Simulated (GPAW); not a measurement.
# The band structure of GeS

A single layer of GeS with a rectangular cell, 2.7 Å from its lowest to its highest nuclei; a = 3.646 Å and b = 4.299 Å in the plane. The plot shows bands taken from a PBE calculation by GPAW (a plane-wave cutoff of 450 eV). Dots are the computed points. Zero is the top of the valence band.

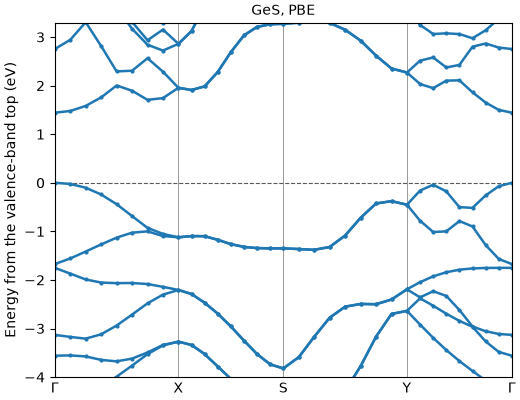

Both band edges lie at Γ on this path. The smallest gap on the path, 1.44 eV, is a vertical one to within 0.01 eV. Gaps from PBE tend to fall short of measured ones, often by a third or more. The run leaves out spin–orbit coupling, which splits some of these bands by up to a few tenths of an eV.

| point | highest filled (eV) | lowest empty (eV) | difference (eV) |
| --- | --- | --- | --- |
| Γ | 0.00 | 1.44 | 1.44 |
| X | −1.12 | 1.96 | 3.08 |
| S | −1.35 | 3.27 | 4.62 |
| Y | −0.45 | 2.27 | 2.72 |

Measured cost of this study's runs, whether or not they are used above (GPAW, PBE, GeS, 4 atoms, cutoff 450 eV), all on 4 MPI ranks of Arm Neoverse V1, shared host:

| run | k-mesh | wall time |
| --- | --- | --- |
| SCF | 10×8×1 | 24 s |
| bands | – | 15 s |

Each time is that of one step. Some steps read the files of earlier runs, which need not all be listed here.
